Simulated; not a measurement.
# Neighbours in ThGa₂, shell by shell

ThGa₂, tetragonal, space group I4₁/amd (No. 141), a = 4.248 Å and c = 14.591 Å. The picture shows the structure after relaxing cell and atoms with r²SCAN with D4 dispersion.

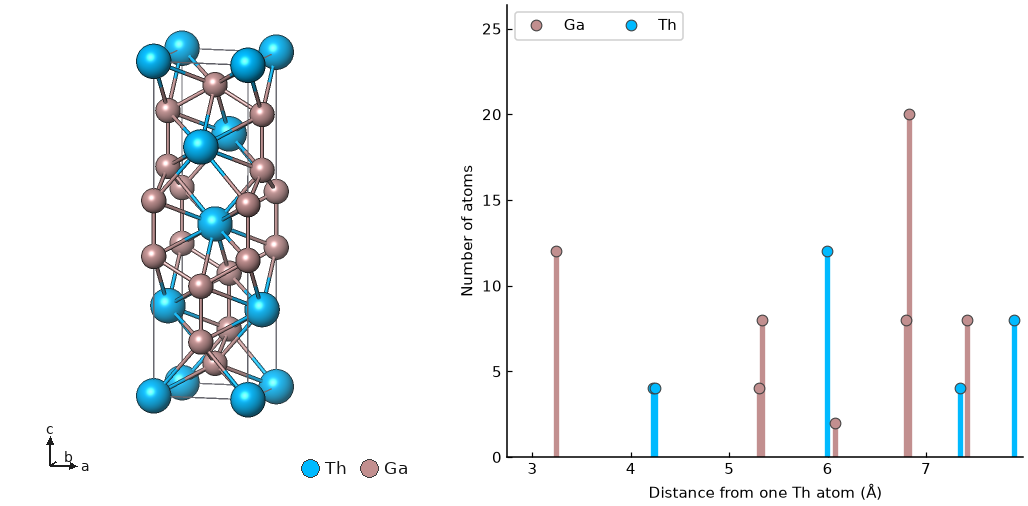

Counting outward from one Th, the atoms come in shells: 12 Ga at 3.24 Å, 4 Th at 4.22 Å, 4 Th at 4.25 Å and 4 Ga at 5.31 Å. A pair distribution function has its peaks at these distances, each broadened by the atoms' motion. The nearest other Th atoms lie 4.22 Å away, 1.30 times as far as the first shell.

| distance (Å) | element | atoms |
| --- | --- | --- |
| 3.237 | Ga | 12 |
| 4.221 | Th | 4 |
| 4.248 | Th | 4 |
| 5.307 | Ga | 4 |
| 5.336 | Ga | 8 |
| 5.995 | Th | 12 |
| 6.080 | Ga | 2 |
| 6.798 | Ga | 8 |
| 6.825 | Ga | 20 |
| 7.342 | Th | 4 |
| 7.417 | Ga | 8 |
| 7.890 | Th | 8 |

Cost of the run (cell relaxation, r2SCAN-D4, ThGa2, 6 atoms, k-mesh 11×11×11, cutoff 500 eV): 2.4 min of wall time on 2 threads of Intel Xeon Platinum 8375C at 2.90GHz (Ice Lake), shared host.
